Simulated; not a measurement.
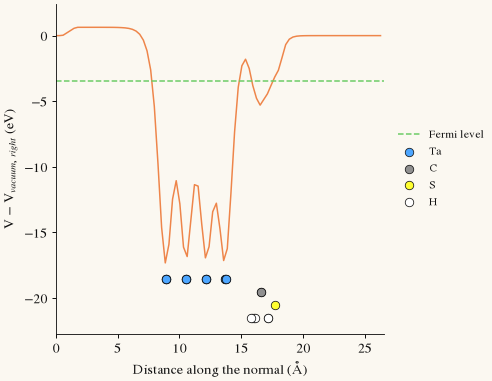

Plane-averaged electrostatic potential energy of an electron across the slab; circles at the bottom mark the heights of the atoms (positions after relaxation).

Structure: a (100) slab cut from Ta (Im-3m), of composition Ta16H6C2S (not the bulk's), ended by Ta planes, 25 atoms in the cell; a = 6.57 Å, b = 6.57 Å, c = 26.57 Å, α = 90.00°, β = 90.00°, γ = 90.00°.

DFT PBE+D3(BJ), scalar-relativistic, plane waves, PAW, no spin polarisation, 3×3×1 k mesh, 420 eV cutoff, Gaussian smearing of 0.1 eV.

> What is the work function?

The work function is 3.42 eV at the right face and 4.06 eV at the left.

> Do the two faces differ, and what does that say about the slab's dipole?

The vacuum level is 0.63 eV higher at the left than at the right, so the slab carries a dipole along its normal; the ramp in the vacuum, at or near the edge of the plot, is the dipole correction that keeps each side flat.

> How thick are slab and vacuum?

The outermost atoms are 8.8 Å apart, which leaves 17.7 Å of vacuum in a cell 26.6 Å high.

Spin-orbit coupling is left out, which matters for Ta.

The PBE+D3(BJ) relaxation behind this (25 atoms in its input) took 15 min of wall time on 4 threads of Intel Xeon Platinum 8488C (Sapphire Rapids), with a peak memory of 3.2 GiB. The host was shared, so the time is rough. The program was a development build.
